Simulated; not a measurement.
**Single-point calculation of C3H4Mg**

- system: C3H4Mg
- method: RKS B3LYP-D4/def2-TZVPP

The geometry comes from this level: PBE0-D4/def2-TZVP.

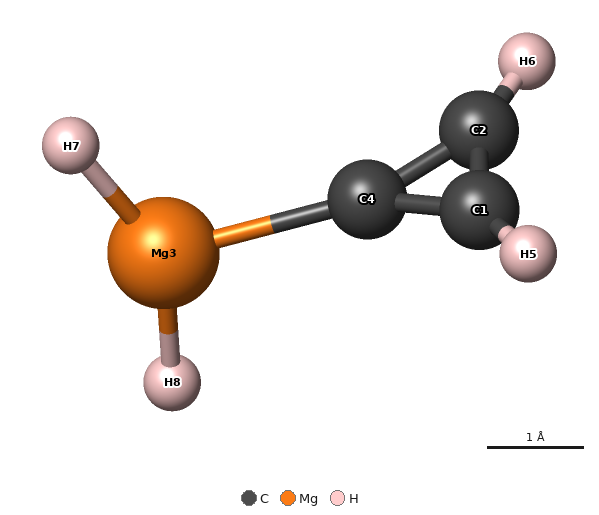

*The structure as given in the input (ball-and-stick view, seen at a tilt; atoms are numbered from 1 in the order of the input). Sticks mark near contacts.*

**The input**
```yaml
crystal:
  periodic: [false, false, false]
  atoms:
    - {symbol: C, position_ang: [-0.333695, 1.495991, 0.205176]}
    - {symbol: C, position_ang: [0.541119, 0.940942, 1.029342]}
    - {symbol: Mg, position_ang: [-0.258003, -1.811018, -1.042041]}
    - {symbol: C, position_ang: [-0.023872, 0.145304, 0.029928]}
    - {symbol: H, position_ang: [-0.898568, 2.353837, -0.124830]}
    - {symbol: H, position_ang: [1.216687, 1.010757, 1.867557]}
    - {symbol: H, position_ang: [0.939116, -1.794671, -2.302738]}
    - {symbol: H, position_ang: [-1.552296, -2.634613, -0.223953]}
basis:
  gaussian: {orbitals: def2-TZVPP}
hamiltonian: {xc: {name: B3LYP}, dispersion: d4}
```

Machine: 2 threads of Arm Neoverse V2, 23 GiB of memory available, shared host.

Run as:
```bash
dft run in.yaml --threads 2 --pin off --events-out ev --progress --plain --max-ram 4352MiB
```

**Log**
```
Functional definition: B3LYP
  name "B3LYP"
  cite "Stephens, Devlin, Chabalowski & Frisch, J. Phys. Chem. 98, 11623 (1994) doi:10.1021/j100096a001"
  cite "Becke, Phys. Rev. A 38, 3098 (1988) doi:10.1103/PhysRevA.38.3098"
  cite "Lee, Yang & Parr, Phys. Rev. B 37, 785 (1988) doi:10.1103/PhysRevB.37.785"
  cite "Vosko, Wilk & Nusair, Can. J. Phys. 58, 1200 (1980) doi:10.1139/p80-159"
  parameter a0 = 0.2
  parameter ax = 0.72
  parameter ac = 0.81
  exchange = (1 - a0 - ax)*slater_x + ax*b88_x + a0*exact_x
  correlation = (1 - ac)*vwn_rpa_c + ac*lyp_c
1064 factors; their error is unknown
mean field evaluation 1: about -8612.8719 eV, gradient 4.4e1 eV
mean field evaluation 2: about -8613.1220 eV, gradient 4.3e1 eV
mean field evaluation 4: about -8617.7597 eV, gradient 2.7e0 eV
mean field evaluation 8: about -8617.7886 eV, gradient 4.8e-2 eV
mean field -8617.78864257 eV, -316.6978912673 hartree, gradient 1.6e-5 eV, S^2 0.000000; 0 other end points of the search recorded, 0 dependent functions left out
reference -8617.78892703 eV, -316.6979017212 hartree; 17, 17 occupied and 164, 164 virtual orbitals, 1064 factors
Total energy: -8618.00619488 eV, -316.7058861673 hartree
```

**Summary**

```csv
quantity,value
outcome,converged
total energy,−8618.0062 eV
mean-field energy,−8617.7889 eV
dispersion energy,−0.2173 eV
SCF solution under orbital rotations,stable
wall time,1.9 s (CPU time 3.7 s)
peak memory,0.22 GiB
```
